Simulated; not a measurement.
# Relaxation around Li on the Zn site in Li₂ZnCl₄

Li on the Zn site in Li₂ZnCl₄, a crystal with space group Fd3̄m: neutral, in a supercell of 56 atoms whose total spin moment was set to 1 μB. The atoms were relaxed with PBEsol.

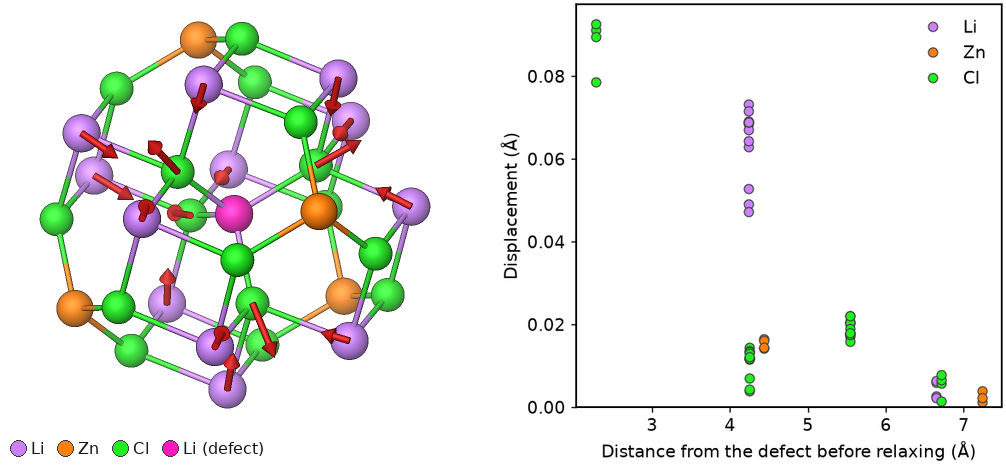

Left: the surroundings of the defect before relaxing, with arrows 16 times as long as the displacements. Right: how far each other atom moves.

The nearest neighbours of the Li atom are four Cl. Their distance from it grows from 2.27 to 2.36 Å on average. The largest displacement of another atom is 0.09 Å; beyond 5.1 Å, half the shortest distance between a defect and its periodic image, no atom moves by more than 0.03 Å.

Run time: 3.5 min on 4 threads of Arm Neoverse N1, shared host (relaxation of atoms, PBEsol, spin-polarised, Li17Zn7Cl32, 56 atoms, k-mesh 1×1×1, cutoff 420 eV).
